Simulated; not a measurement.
Single-point calculation of GeS

System: GeS (8 atoms in the cell).
Method: DFT PBE+D3(BJ), scalar-relativistic, plane waves, PAW, no spin polarisation.

The structure derives from a Materials Project entry. It belongs to a series of runs on one base structure; here: the relaxed cell repeated 2 times. Figures and captions count atoms from 1; the log counts them from 0 in places.

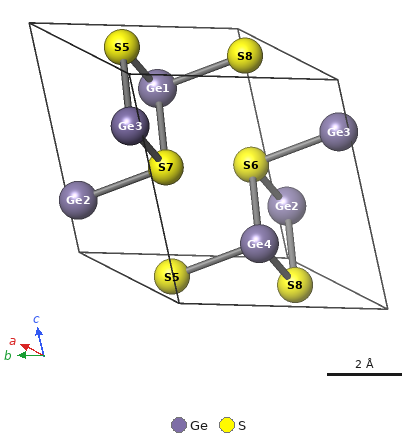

**Figure 1.** The structure (ball-and-stick view of the cell of the calculation, seen at an oblique angle; atoms are numbered from 1 in the order of the input).

Results in brief:

```tsv
quantity	value
outcome	converged
space group (tolerance 0.01 Å)	Cmcm (63)
electrons treated	80
free energy	−20792.5016 eV
Fermi energy	8.691 eV
gap on the k-point mesh	0.28 eV
pressure	0.01 GPa
largest force (length of the vector)	0.002 eV/Å
hardware	2 threads of Arm Neoverse V1, 24 GiB of memory available, shared host
wall time	54 s (CPU time 1.8 min)
peak memory	1 GiB
```

Input file:
```yaml
crystal:
  lattice:
    - [3.8317909231, 0.0, 0.0]
    - [1.9158954615, 5.3076323383, -3.8199294904]
    - [1.9158954615, 5.3076323383, 3.8199294904]
  atoms:
    - { symbol: Ge, position: [0.869117008, 0.505882992, 0.755882992] }
    - { symbol: Ge, position: [0.869117008, 0.005882992, 0.255882992] }
    - { symbol: Ge, position: [0.130882992, 0.994117008, 0.744117008] }
    - { symbol: Ge, position: [0.130882992, 0.494117008, 0.244117008] }
    - { symbol: S, position: [0.6444952621, 0.7305047379, 0.9805047379] }
    - { symbol: S, position: [0.6444952621, 0.2305047379, 0.4805047379] }
    - { symbol: S, position: [0.3555047379, 0.7694952621, 0.5194952621] }
    - { symbol: S, position: [0.3555047379, 0.2694952621, 0.0194952621] }
basis:
  ecutwfc: 420
kpoints:
  mp_grid: { grid: [10, 10, 10] }
hamiltonian:
  xc: pbe
  dispersion: d3bj
scf:
  occupations: { method: gaussian, width: 0.03 }
output:
  forces: true
  stress: true
  eigenvalues: true
  write_density: true
  write_potential: true
  elf: true
  volumetric_format: npy
```

Launch command:
```bash
dft run input.yaml --threads 2 --pin off --max-ram 5120MiB --backend cpu --events-out ev --progress --plain --runs-dir out
```

The program's output:
```
Engine: dft, aarch64-unknown-linux-gnu
Pseudopotentials: kind: paw
Pseudopotential: Ge, paw, valence charge 14, recommended cutoff 420 eV (normal), Ge.paw
Pseudopotential: S, paw, valence charge 6, recommended cutoff 420 eV (normal), S.paw
Functional definition: PBE
  parameter kappa = 0.804
  parameter beta = 0.06672455060314922
  exchange = pbe_x(kappa = kappa, mu = beta*pi^2/3)
  correlation = pbe_c(beta = beta)
Crystal: 8 atoms, lattice volume = 155.377 Å³
Basis set: ecut = 420 eV, 3079 PW (Γ), exchange–correlation on 54×96×96 points (8 copies of the dense FFT grid, shifted against one another)
Bands: 48, of which v1, the nominal top of the filled ones, is band 40 counted from 1 (39 counted from 0)
Symmetry: 16 space group operations
Space group: Cmcm (ITA 63), of the structure as read, at distance tolerance 5.4e-5 Å
k-points: 171 of 1000
Non-local potential: Ge, projectors of the file, l = 0: 2, l = 1: 2, l = 2: 3, l = 3: 1
Non-local potential: S, projectors of the file, l = 0: 2, l = 1: 2, l = 2: 2
PAW form: soft (Blöchl's): semilocal exchange-correlation on the pseudo side does not see the compensation charge
PAW one-centre angular grid: Ge, 590 points (default); XC on 64 Gauss nodes
PAW one-centre angular grid: S, 110 points (default); XC on 64 Gauss nodes
Initial density: superposition of atomic densities (neutral atoms: chi_scale 0, normalization atom), corrected by the library's trained network
Initial wavefunctions: pseudopotential atomic-orbital guess
Functional: x = pbe(κ = 0.804, μ = 0.2195149727645171), c = pbe(β = 0.06672455060314922)
SCF iter   1: F=—  HF=-20792.505141 eV  |F-HF|=—  |Δ(HF+E_count)|=         —  Δρ=2.08e-3  dr2=1.05e-2  ethr=1.77e-3  ⟨swp⟩=6.4  Hψ=31048  notcnv=0  defer=4
preconditioner: auto → Resta (q_TF=auto, 2.443 Å⁻¹)  ε∞=3.1  [insulator: Δε(μ)=0.295 eV  Ē_g=18.203 eV  σ=0.030 eV  W_gap=1.00  n_scr=46 (ndim 8)  ℏωp=26.6 eV  f_vac=0.000  D(μ)=0.00/eV (n_scr^D=0)  ε∞_Penn≈3.1]
SCF iter   2: F=—  HF=-20792.501315 eV  |F-HF|=—  |Δ(HF+E_count)|=   3.83e-3  Δρ=1.01e-3  dr2=1.49e-3  ethr=1.31e-5  ⟨swp⟩=3.0  Hψ=17167  notcnv=0  defer=281
SCF iter   3: F=—  HF=-20792.501623 eV  |F-HF|=—  |Δ(HF+E_count)|=   3.09e-4  Δρ=3.42e-4  dr2=1.18e-4  ethr=1.86e-6  ⟨swp⟩=2.0  Hψ=14638  notcnv=0  defer=281
SCF iter   4: F=—  HF=-20792.501630 eV  |F-HF|=—  |Δ(HF+E_count)|=   6.34e-6  Δρ=1.55e-4  dr2=3.37e-5  ethr=1.47e-7  ⟨swp⟩=2.0  Hψ=14144  notcnv=0  defer=281
SCF iter   5: F=—  HF=-20792.501640 eV  |F-HF|=—  |Δ(HF+E_count)|=   1.00e-5  Δρ=3.23e-5  dr2=1.98e-6  ethr=4.21e-8  ⟨swp⟩=2.0  Hψ=11190  notcnv=0  defer=281
SCF iter   6: F=—  HF=-20792.501641 eV  |F-HF|=—  |Δ(HF+E_count)|=   1.36e-6  Δρ=1.15e-5  dr2=1.62e-7  ethr=2.48e-9  ⟨swp⟩=2.0  Hψ=10726  notcnv=0  defer=281
SCF iter   7: F=-20792.501641 eV  HF=-20792.501641 eV  |F-HF|=7.13e-10  |Δ(HF+E_count)|=   1.45e-7  Δρ=1.67e-6  dr2=3.74e-9  ethr=1.25e-10  ⟨swp⟩=11.4  Hψ=52296  notcnv=0
SCF 1 converged in 7 iterations: F = -20792.501641 eV  dr2 = 3.74e-9
  greatest PAW one-centre occupation: 0.998 electrons in one spin orbital (limit 2), on the Ge atom at site 3 (counted from 0), in its partial waves of l = 2
```

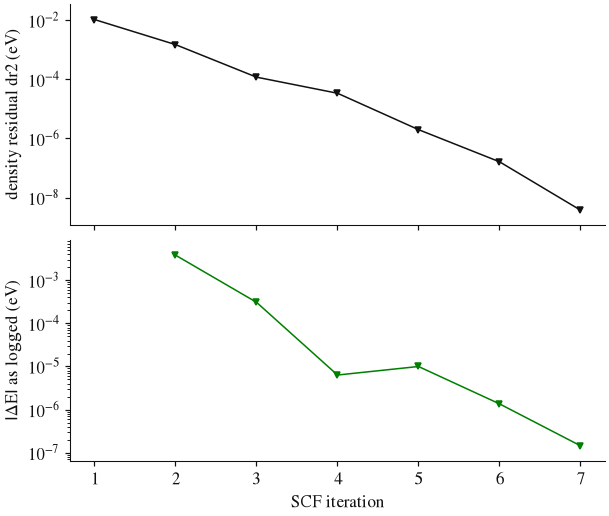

**Figure 2.** Convergence of the self-consistent field: density residual dr2 and size of the energy change against the SCF iteration. The residual falls at every step.

```
SCF converged after 7 iterations
Free energy (F): -20792.501641 eV
Harris-Foulkes:  -20792.501641 eV  (|F-HF|=7.13e-10)
Internal energy: -20792.501641 eV  (E = F + TS)
E sigma→0 (E₀):  -20792.501641 eV
Fermi energy:    8.691424 eV
--- Per-component energies (eV) ---
  E_band       = -544.457712
  E_kinetic    = 865.214549
  E_local      = -9965.874163  (includes V_loc(G=0)·N_el)
  E_nonlocal   = 1769.741011
  E_hartree    = 4312.497033
  E_xc         = -690.640539
  E_vxc        = -607.210572  (∫ρ·V_xc dr)
  E_paw        = -10458.972556  (= ΣΔE_a)
  E_vpaw       = -1231.320210  (= ΣTr[D̂ρ^β])
  E_aug_tail   = 0.001247  (compensation charges beyond the density's cutoff)
  E_ewald      = -6621.831034
  E_disp       = -2.637188  (pairwise vdW)
  E_smearing   = -0.000000  (= −TS)
  E_closure    = 0.000000  (closes the sum)
  Σ components = -20792.501641   (vs F -20792.501641, Δ=0.00e0)
--- Forces (eV/Å), atoms counted from 1 ---
  atom   1  Ge     0.00000000    -0.00150679    -0.00000000
  atom   2  Ge     0.00000000    -0.00150679    -0.00000000
  atom   3  Ge    -0.00000000     0.00150679     0.00000000
  atom   4  Ge    -0.00000000     0.00150679     0.00000000
  atom   5  S     -0.00000000     0.00221092     0.00000000
  atom   6  S     -0.00000000     0.00221092     0.00000000
  atom   7  S      0.00000000    -0.00221092    -0.00000000
  atom   8  S      0.00000000    -0.00221092    -0.00000000
  max |Σ_I F_I| component: 6.94e-18 eV/Å
--- Stress (GPa, compression-positive) ---
        0.009277      -0.000000       0.000000
       -0.000000       0.018875       0.000000
        0.000000       0.000000       0.000007
  P = ⅓ Tr σ = 0.0094 GPa (0.094 kbar)
--- Band table (eV; the first three rows and the last of 171) ---
  k-point 0: bands = ["-16.2083", "-16.2064", "-16.2064", "-16.2059", "-16.2031", "-16.2011", "-16.2011", "-16.2010", "-16.1644", "-16.1624", "-16.1616", "-16.1616", "-16.1521", "-16.1508", "-16.1498", "-16.1498", "-16.1484", "-16.1437", "-16.1437", "-16.1369", "-6.4104", "-4.6318", "-4.6318", "-3.8607", "-0.5331", "-0.5331", "1.4008", "2.4181", "3.4090", "4.3042", "4.6763", "5.8255", "6.1516", "6.1516", "6.3748", "6.3748", "6.5503", "7.5367", "7.5367", "7.8191", "10.4969", "10.4969", "10.5240", "10.5240", "11.2001", "11.2001", "12.0471", "12.9496"]
  k-point 1: bands = ["-16.2082", "-16.2068", "-16.2058", "-16.2057", "-16.2033", "-16.2017", "-16.2011", "-16.2008", "-16.1644", "-16.1620", "-16.1617", "-16.1613", "-16.1523", "-16.1509", "-16.1508", "-16.1487", "-16.1481", "-16.1440", "-16.1437", "-16.1372", "-6.3844", "-4.8293", "-4.4749", "-3.8740", "-0.6876", "-0.2486", "1.2661", "2.5269", "3.3414", "4.3758", "4.6823", "5.8643", "5.8689", "6.1719", "6.3320", "6.4103", "6.5790", "7.3617", "7.7943", "7.8681", "10.1081", "10.3087", "10.5829", "10.8203", "11.2639", "11.5991", "12.0715", "12.8100"]
  k-point 2: bands = ["-16.2078", "-16.2069", "-16.2053", "-16.2051", "-16.2039", "-16.2025", "-16.2012", "-16.2008", "-16.1643", "-16.1616", "-16.1611", "-16.1608", "-16.1528", "-16.1518", "-16.1506", "-16.1477", "-16.1475", "-16.1444", "-16.1442", "-16.1381", "-6.3072", "-5.0610", "-4.3545", "-3.9116", "-0.7096", "0.1488", "0.9579", "2.7706", "3.1413", "4.5786", "4.7048", "5.5932", "5.7264", "5.9740", "6.2046", "6.6013", "6.6645", "7.2540", "7.7334", "8.2676", "9.6557", "10.2164", "10.6779", "11.1705", "11.5234", "12.1421", "12.1850", "12.4440"]
  k-point 170: bands = ["-16.2127", "-16.2112", "-16.2103", "-16.2084", "-16.1990", "-16.1987", "-16.1969", "-16.1965", "-16.1624", "-16.1615", "-16.1553", "-16.1543", "-16.1525", "-16.1523", "-16.1517", "-16.1516", "-16.1490", "-16.1466", "-16.1405", "-16.1403", "-4.6541", "-4.4673", "-4.4121", "-4.2775", "-0.2565", "0.1244", "0.5057", "0.8522", "3.1701", "3.4670", "4.0976", "4.3804", "4.8357", "5.1334", "5.2258", "5.9543", "6.0824", "6.2757", "6.5824", "7.0873", "10.9532", "11.1152", "11.2689", "11.3102", "12.4539", "12.5422", "12.6722", "12.8006"]
```

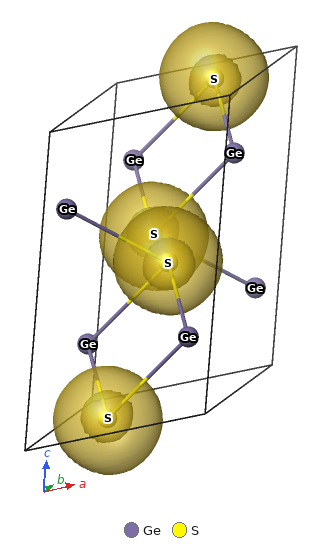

**Figure 3.** Isosurface of the ELF at 0.7 (yellow), seen slightly off an axis. Only the valence region is drawn (cores and ρ < 0.01 e/Å³ removed). Sticks mark near contacts. The outline is the calculation cell. Values along the shortest contacts: Ge–S (2.38 Å): the ELF is about 0.70 at the midpoint. Ge–S (2.71 Å): the ELF peaks at about 0.85 in the valence shell of S, 0.8 Å from its nucleus, and drops to about 0.35 between the two atoms. In a PAW calculation such maps are meaningful between the atoms, not at the nuclei.

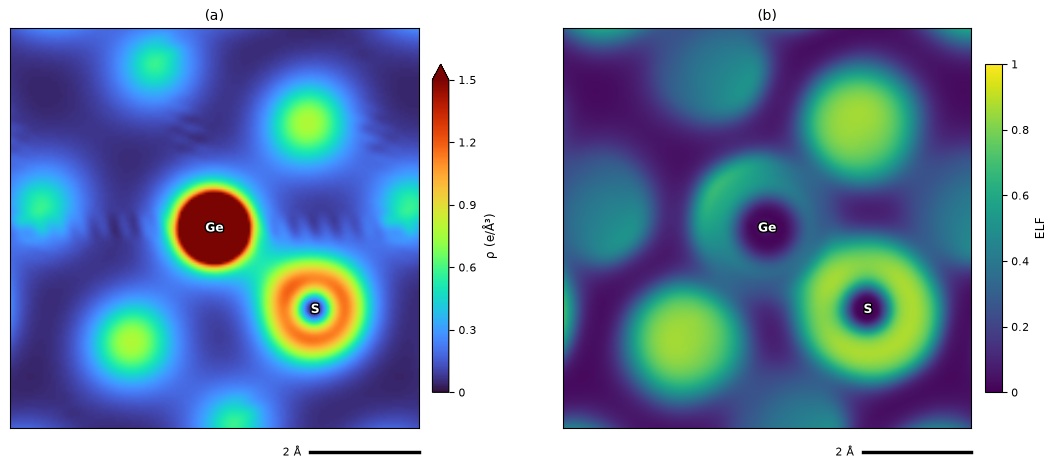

**Figure 4.** (a) valence charge density (pseudo); (b) electron localisation function on the (110) plane of the calculation cell. Ge–S (2.38 Å): ρ is about 0.55 e/Å³ halfway; the ELF is about 0.70 at the midpoint. Away from the nuclei the density in this plane falls to 0.04 e/Å³ at its lowest.

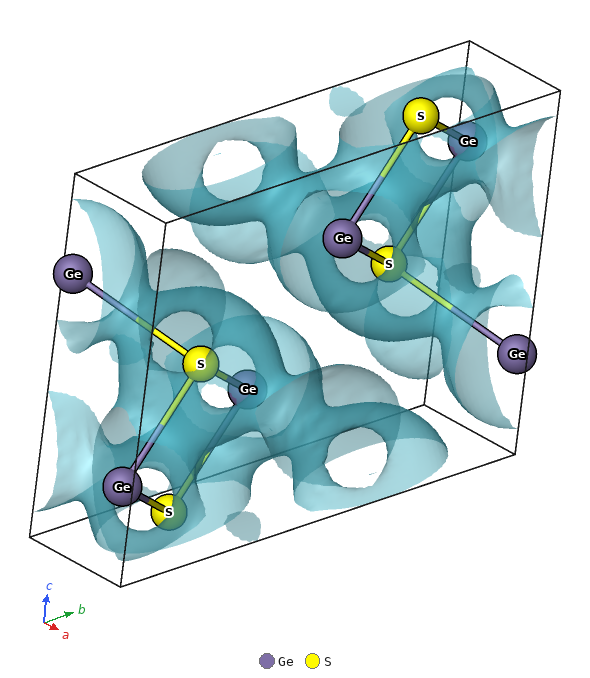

**Figure 5.** Isosurface of the valence pseudo-density at 0.2 e/Å³ (cyan), seen slightly off an axis. Sticks mark near contacts. The outline is the calculation cell. At this value the density is joined into sheets; it holds about 90 % of the electrons treated as valence (semicore included). On the grid the lowest density along these lines, outside the cores, is 0.52 e/Å³ (Ge–S, 2.38 Å) and 0.28 e/Å³ (Ge–S, 2.71 Å).
